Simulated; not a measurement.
# Optical response of PbI₂

PbI₂, trigonal, space group P3̄m1 (No. 164); a = 4.547 Å and c = 7.058 Å. The program computed the response with PBEsol, for independent particles, on a mesh of 9 × 9 × 5 k-points with the bands interpolated in between, with Gaussian lines of 0.17 eV full width.

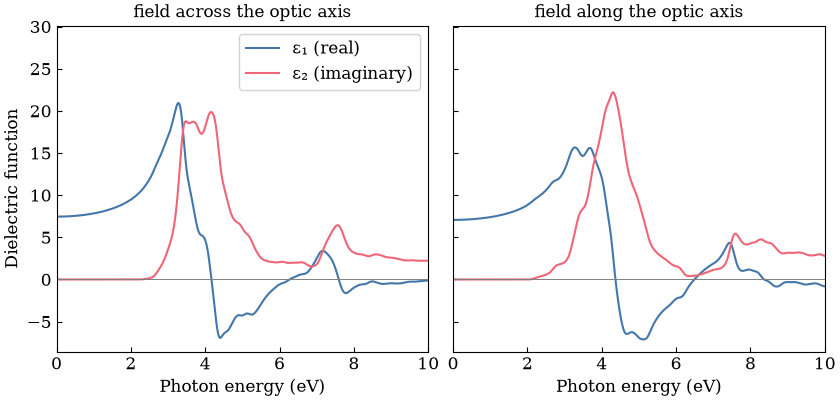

With the ions held still, the dielectric constant at zero frequency is 7.46 with the field across the optic axis; its root, 2.73, is the refractive index between the lattice vibrations and the gap. ε₂ is largest at 4.2 eV (19.9) and almost as large at 3.5 eV, with a further clear peak at 7.6 eV. ε₁ first turns negative at 4.2 eV. With the field along the optic axis, ε₁ starts from 7.07 (an index of 2.66). ε₂ is largest at 4.3 eV, where it reaches 22.2, with a further clear peak at 7.6 eV. ε₁ first turns negative at 4.4 eV. The smallest vertical gap is 2.16 eV.

Excitons are missing, so measured absorption is stronger near its onset. Local fields are left out too. Two errors of the gap work against each other: PBEsol as a rule makes it too small, and leaving out spin–orbit coupling, which is sizeable for Pb and I, as a rule makes it too large.

Measured cost: 15 s on 4 threads of AMD EPYC 9R45 (Zen 5), shared host (SCF, optical response and bands, PBEsol, PbI2, 3 atoms, k-mesh 6×6×3, cutoff 420 eV, dense mesh 9×9×5).
